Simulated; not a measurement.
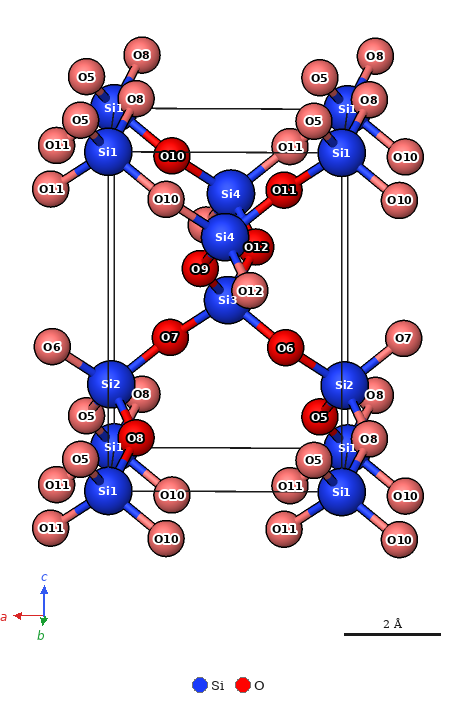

Fig. 1: The input geometry (ball-and-stick view of the cell of the calculation, seen at an oblique angle; neighbours outside the cell are drawn fainter; atoms are numbered from 1 in the order of the input). An atom can appear more than once, as a periodic image. Near neighbours in the periodic cell (some may lie outside the picture): Si has 4 O at 1.61 Å; O has 2 Si at 1.61 Å.

# SiO$_{2}$: single-point calculation

SiO$_{2}$ (I-42d, 12 atoms in the cell), computed with DFT r2SCAN, scalar-relativistic, plane waves, PAW, no spin polarisation.

The structure derives from a Materials Project entry. It belongs to a series of runs on one base structure; here: band edges sought over the zone. Figures and captions count atoms from 1; the log counts them from 0 in places.

Input:
```yaml
crystal:
  lattice:
    - [4.8745504583, 0.0, 0.0]
    - [0.0, 4.8745504583, 0.0]
    - [0.0, 0.0, 7.2080852097]
  atoms:
    - { symbol: Si, position: [0.0, 0.0, 0.0] }
    - { symbol: Si, position: [0.0, 0.5, 0.25] }
    - { symbol: Si, position: [0.5, 0.5, 0.5] }
    - { symbol: Si, position: [0.5, 0.0, 0.75] }
    - { symbol: O, position: [0.112532041, 0.25, 0.125] }
    - { symbol: O, position: [0.25, 0.612532041, 0.375] }
    - { symbol: O, position: [0.75, 0.387467959, 0.375] }
    - { symbol: O, position: [0.887467959, 0.75, 0.125] }
    - { symbol: O, position: [0.612532041, 0.75, 0.625] }
    - { symbol: O, position: [0.75, 0.112532041, 0.875] }
    - { symbol: O, position: [0.25, 0.887467959, 0.875] }
    - { symbol: O, position: [0.387467959, 0.25, 0.625] }
basis:
  ecutwfc: 500
kpoints:
  mp_grid: { grid: [6, 6, 4] }
  band_path: { path: [VBM, CBM], npoints: 2 }
hamiltonian:
  xc: r2scan
scf:
  occupations: { method: gaussian, width: 0.02 }
output:
  forces: true
  stress: true
  eigenvalues: true
checkpoint:
  read: start.run
  write: ck
  compress: false
  write_wavefunctions: false
  write_every: 100000
```

Run on 1 thread of Arm Neoverse V2, 24 GiB of memory available, shared host.

Launched with:
```bash
dft run input.yaml --threads 1 --pin off --max-ram 2560MiB --backend cpu --events-out ev --progress --plain --runs-dir out
```

Log:
```
Engine: dft, aarch64-unknown-linux-gnu
Pseudopotentials: kind: paw
Pseudopotential: Si, paw, valence charge 4, recommended cutoff 500 eV (meta_gga), Si.paw
Pseudopotential: O, paw, valence charge 6, recommended cutoff 500 eV (meta_gga), O.paw
Functional definition: r2SCAN
  parameter k0 = 0.174
  parameter k1 = 0.065
  parameter a1 = 4.9479
  exchange = r2scan_x(k0 = k0, k1 = k1, a1 = a1)
  correlation = r2scan_c
Crystal: 12 atoms, lattice volume = 171.273 Å³
Basis set: ecut = 500 eV, 4307 PW (Γ), exchange–correlation on 144×144×216 points (64 copies of the dense FFT grid, shifted against one another)
Bands: 44, of which v1, the nominal top of the filled ones, is band 32 counted from 1 (31 counted from 0)
Symmetry: 16 space group operations
Space group: I-42d (ITA 122), of the structure as read, at distance tolerance 5.6e-5 Å
k-points: 30 of 144 (time reversal used)
Non-local potential: Si, projectors of the file, l = 0: 2, l = 1: 2, l = 2: 2
Non-local potential: O, projectors of the file, l = 0: 2, l = 1: 2, l = 2: 1
PAW form: soft (Blöchl's): semilocal exchange-correlation on the pseudo side does not see the compensation charge
PAW frozen core: Si, regenerated for the run's functional (the file was generated under x = pbe(κ = 0.804, μ = 0.2195149727645171), c = pbe(β = 0.06672455060314922))
PAW frozen core: O, regenerated for the run's functional (the file was generated under x = pbe(κ = 0.804, μ = 0.2195149727645171), c = pbe(β = 0.06672455060314922))
PAW one-centre angular grid: Si, 302 points (default); XC on 160 Gauss nodes
PAW one-centre angular grid: O, 302 points (default); XC on 160 Gauss nodes
Initial density: read from a saved state, or passed on in memory by an earlier SCF of this step, an earlier step, the calling program or the single point that the run made first
Initial wavefunctions: pseudopotential atomic-orbital guess
Functional: x = r2scan, c = r2scan; τ floored in thin density (d = 2e-4 eV/Å³)
iter 1 solved again at ethr=2.22e-7 eV; its pass at ethr=3.10e-3 eV (dr2=1.42e-4 eV) is discarded
SCF iter   1: F=—  HF=-7120.286846 eV  |F-HF|=—  |Δ(HF+E_count)|=         —  Δρ=2.30e-6  dr2=5.46e-9  dr2_τ=8.29e-10  ethr=2.22e-7  ⟨swp⟩=3.7  Hψ=10427  notcnv=0
eigensolver tolerance schedule: the retry pair's looser diagonalisation over-reported the residual by 25956.68 of it (diagonalisation noise at an unbounded share of the residual, at the tolerance the schedule requests for it); recorded, not acted on — ethr = c·dr2/N_el stays at c = 1.0e-1
preconditioner: auto → Resta (q_TF=auto, 2.315 Å⁻¹)  ε∞=2.6  [insulator: Δε(μ)=6.740 eV  Ē_g=17.930 eV  σ=0.020 eV  W_gap=1.00  n_scr=36 (ndim 8)  ℏωp=22.7 eV  f_vac=0.224  D(μ)=0.00/eV (n_scr^D=0)  ε∞_Penn≈2.6]
SCF iter   2: F=—  HF=-7120.287000 eV  |F-HF|=—  |Δ(HF+E_count)|=   1.53e-4  Δρ=2.05e-6  dr2=4.91e-9  dr2_τ=1.25e-9  ethr=8.53e-12  ⟨swp⟩=8.6  Hψ=6367  notcnv=0
SCF iter   3: F=-7120.287000 eV  HF=-7120.287000 eV  |F-HF|=3.86e-10  |Δ(HF+E_count)|=   1.00e-9  Δρ=1.05e-6  dr2=1.40e-9  dr2_τ=1.64e-10  ethr=7.67e-12  ⟨swp⟩=1.0  Hψ=3475  notcnv=0
SCF 1 converged in 3 iterations: F = -7120.287000 eV  dr2 = 1.40e-9
  greatest PAW one-centre occupation: 0.870 electrons in one spin orbital (limit 2), on the O atom at site 11 (counted from 0), in its partial waves of l = 0
NSCF: frozen V_eff on 40 k-points
NSCF: frozen V_eff on 40 k-points
NSCF: frozen V_eff on 39 k-points
NSCF: frozen V_eff on 5 k-points
NSCF: frozen V_eff on 5 k-points
NSCF: frozen V_eff on 5 k-points
NSCF: frozen V_eff on 5 k-points
NSCF: frozen V_eff on 3 k-points
SCF converged after 3 iterations
Free energy (F): -7120.287000 eV
Harris-Foulkes:  -7120.287000 eV  (|F-HF|=3.86e-10)
Internal energy: -7120.287000 eV  (E = F + TS)
E sigma→0 (E₀):  -7120.287000 eV
Fermi energy:    3.969699 eV
--- Per-component energies (eV) ---
  E_band       = -400.868041
  E_kinetic    = 1621.769019
  E_local      = -4517.835555  (includes V_loc(G=0)·N_el)
  E_nonlocal   = 472.644446
  E_hartree    = 1667.083626
  E_xc         = -800.927970
  E_vxc        = -1060.503915  (∫ρ·V_xc dr)
  E_paw        = -3367.520352  (= ΣΔE_a)
  E_vpaw       = -318.082133  (= ΣTr[D̂ρ^β])
  E_aug_tail   = 0.008479  (compensation charges beyond the density's cutoff)
  E_vtau       = 66.966862  (kinetic-family band-sum trace: ∫τ·v_τ [+ j·A + Jᵃ·Aᵃ] dr)
  E_ewald      = -2194.947435
  E_core_change = -0.561259  (= ΣΔE_core)
  E_smearing   = -0.000000  (= −TS)
  E_closure    = 0.000000  (closes the sum)
  Σ components = -7120.287000   (vs F -7120.287000, Δ=0.00e0)
--- Forces (eV/Å), atoms counted from 1 ---
  atom   1  Si    -0.00000000     0.00000000     0.00000000
  atom   2  Si    -0.00000000    -0.00000000     0.00000000
  atom   3  Si    -0.00000000     0.00000000     0.00000000
  atom   4  Si    -0.00000000    -0.00000000     0.00000000
  atom   5  O      0.00014349     0.00000000     0.00000000
  atom   6  O      0.00000000     0.00014349     0.00000000
  atom   7  O      0.00000000    -0.00014349     0.00000000
  atom   8  O     -0.00014349     0.00000000     0.00000000
  atom   9  O      0.00014349     0.00000000    -0.00000000
  atom  10  O      0.00000000     0.00014349     0.00000000
  atom  11  O      0.00000000    -0.00014349     0.00000000
  atom  12  O     -0.00014349     0.00000000     0.00000000
  max |Σ_I F_I| component: 9.00e-18 eV/Å
--- Stress (GPa, compression-positive) ---
        1.010729       0.000000      -0.000000
        0.000000       1.010729      -0.000000
        0.000000      -0.000000       1.871816
  P = ⅓ Tr σ = 1.2978 GPa (12.978 kbar)
--- Band table (eV; the first three rows and the last of 30) ---
  k-point 0: bands = ["-19.5449", "-18.5853", "-18.5853", "-17.5060", "-17.5060", "-17.4674", "-17.4674", "-17.3554", "-8.4017", "-6.3029", "-6.3029", "-4.8695", "-4.8695", "-4.4957", "-4.2351", "-4.2351", "-2.0081", "-1.8360", "-1.8360", "-1.4006", "-1.3832", "-1.3832", "-0.9001", "-0.9001", "-0.8751", "-0.8751", "-0.7916", "-0.2528", "0.3677", "0.3677", "0.5996", "0.5996", "7.3398", "10.3330", "10.4804", "10.4804", "11.5460", "11.5460", "12.9251", "13.0144", "13.0144", "13.4884", "13.4884", "13.6768"]
  k-point 1: bands = ["-19.4780", "-18.9752", "-18.1581", "-17.5004", "-17.5004", "-17.4732", "-17.4732", "-17.4643", "-8.2312", "-7.0762", "-5.5648", "-4.7909", "-4.7909", "-4.6172", "-4.3467", "-4.3467", "-1.9204", "-1.7863", "-1.7023", "-1.4651", "-1.2997", "-1.2766", "-1.2766", "-0.9851", "-0.9215", "-0.9215", "-0.5526", "-0.2515", "0.3873", "0.3873", "0.5510", "0.5510", "7.6659", "9.5851", "10.4409", "10.8217", "11.6480", "11.6480", "12.4875", "12.4875", "12.9621", "13.3742", "13.7941", "14.0526"]
  k-point 2: bands = ["-19.2826", "-19.2826", "-17.7575", "-17.7575", "-17.4869", "-17.4869", "-17.4869", "-17.4869", "-7.7580", "-7.7580", "-4.9797", "-4.9797", "-4.5846", "-4.5846", "-4.5846", "-4.5846", "-1.6916", "-1.6916", "-1.6015", "-1.6015", "-1.3761", "-1.3761", "-1.0693", "-1.0693", "-1.0693", "-1.0693", "-0.3308", "-0.3308", "0.4543", "0.4543", "0.4543", "0.4543", "8.5135", "8.5135", "10.6869", "10.6869", "11.9614", "11.9614", "11.9614", "11.9614", "13.1047", "13.1047", "13.8540", "13.8540"]
  k-point 29: bands = ["-18.6107", "-18.6107", "-18.6107", "-18.6107", "-17.4625", "-17.4625", "-17.4625", "-17.4625", "-6.5265", "-6.5265", "-6.5265", "-6.5265", "-4.1951", "-4.1951", "-4.1951", "-4.1951", "-2.1451", "-2.1451", "-2.1451", "-2.1451", "-1.1498", "-1.1498", "-1.1498", "-1.1498", "-0.2954", "-0.2954", "-0.2954", "-0.2954", "0.2471", "0.2471", "0.2471", "0.2471", "11.1672", "11.1672", "11.1672", "11.1672", "11.1857", "11.1857", "11.1857", "11.1857", "12.9743", "12.9743", "12.9743", "12.9743"]
```

Results in brief:

| quantity | value |
| --- | --- |
| outcome | converged |
| space group (tolerance 0.01 Å) | I-42d (122) |
| electrons treated | 64 |
| free energy | −7120.2870 eV |
| Fermi energy | 3.970 eV |
| gap on the k-point mesh | 6.74 eV |
| gap on the band path | 6.74 eV |
| pressure | 1.30 GPa |
| largest force (length of the vector) | under 0.001 eV/Å |
| wall time | 2.1 min |
| peak memory | 0.67 GiB |
